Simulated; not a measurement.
# The crystal structure of Al₇Te₁₀

Al₇Te₁₀, trigonal, space group R32 (No. 155), with a = 14.691 Å and c = 18.147 Å. This is the relaxed structure, by r²SCAN.

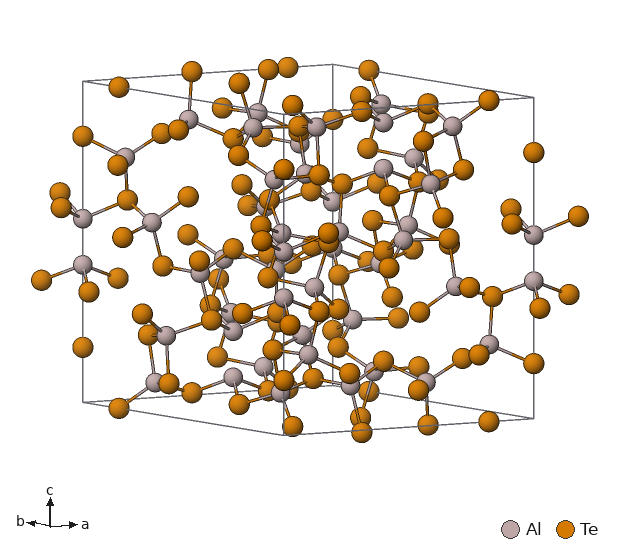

Thin lines mark the conventional cell. Atoms beyond the cell are drawn where they complete the neighbours of those inside.

Of the 42 Al atoms in the cell, 36 have four Te neighbours, 2.56–2.69 Å away, at the corners of a distorted tetrahedron. The other 6 have three Te neighbours, 2.69 Å away. The bonds link all atoms into one three-dimensional net.

The conventional cell holds 6 formula units in 3391.7 Å³, which makes a density of 4.30 g/cm³. The structure is taken as given: this run doesn't tell whether it is the form that the compound takes at room conditions.

Run time: 6.6 min on 4 threads of Arm Neoverse V1, shared host (cell relaxation, r2SCAN, Al7Te10, 34 atoms, k-mesh 3×3×3, cutoff 500 eV).
